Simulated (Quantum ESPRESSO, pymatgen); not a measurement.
# Which functional gets the lattice constants of HfRu right?

HfRu in the cubic space group Pm3̄m, a = 3.233 Å, as measured (Moscow university chemistry bulletin 27, 96 (1972)). The cell and the atoms were relaxed at zero pressure with three functionals in Quantum ESPRESSO.

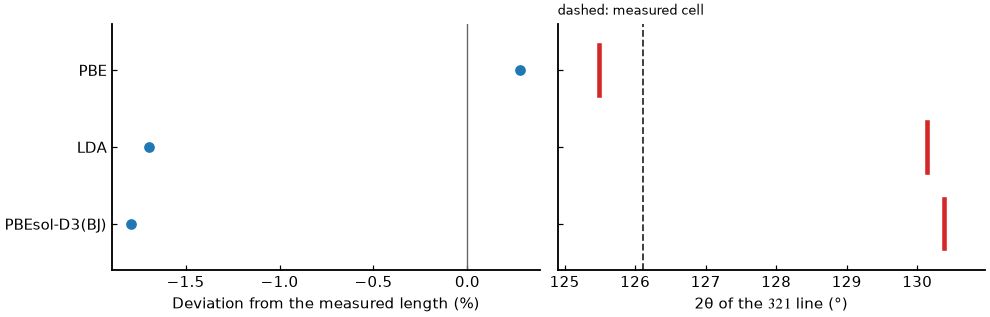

The volume deviates by −5.3 % with PBEsol-D3(BJ), the smallest cell, to +0.8 % with PBE, the largest. In a powder pattern that matters: with Cu Kα₁ radiation (1.5406 Å) the (321) line stands at 126.12° for the measured cell and between 125.49° and 130.38° for the computed ones, a smaller cell giving the larger angle. The computed cells leave out thermal expansion and zero-point motion, which usually make a real cell slightly larger; the temperature of the measurement isn't recorded.

| functional | a (Å) | volume (%) |
| --- | --- | --- |
| measured | 3.233 |  |
| PBEsol-D3(BJ) | 3.175 | −5.3 |
| LDA | 3.178 | −5.0 |
| PBE | 3.242 | +0.8 |

Wall times of the underlying runs (HfRu), on shared hosts:

| program | run | level | atoms | k-mesh | cutoff | hardware | wall time |
| --- | --- | --- | --- | --- | --- | --- | --- |
| pymatgen | X-ray powder pattern | – | – | – | – | 4 threads of Arm Neoverse N1 | 2.4 s |
| Quantum ESPRESSO's pw.x | cell relaxation | PBE | 2 | 10×10×10 | 544.2 eV | 4 MPI ranks of Arm Neoverse N1 | 32 s |
| Quantum ESPRESSO's pw.x | cell relaxation | PBEsol-D3(BJ) | 2 | 10×10×10 | 544.2 eV | 4 MPI ranks of Arm Neoverse N1 | 35 s |
| Quantum ESPRESSO's pw.x | cell relaxation | LDA | 2 | 10×10×10 | 544.2 eV | 4 MPI ranks of Arm Neoverse N1 | 35 s |

[This study's Quantum ESPRESSO runs used version 7.5.]
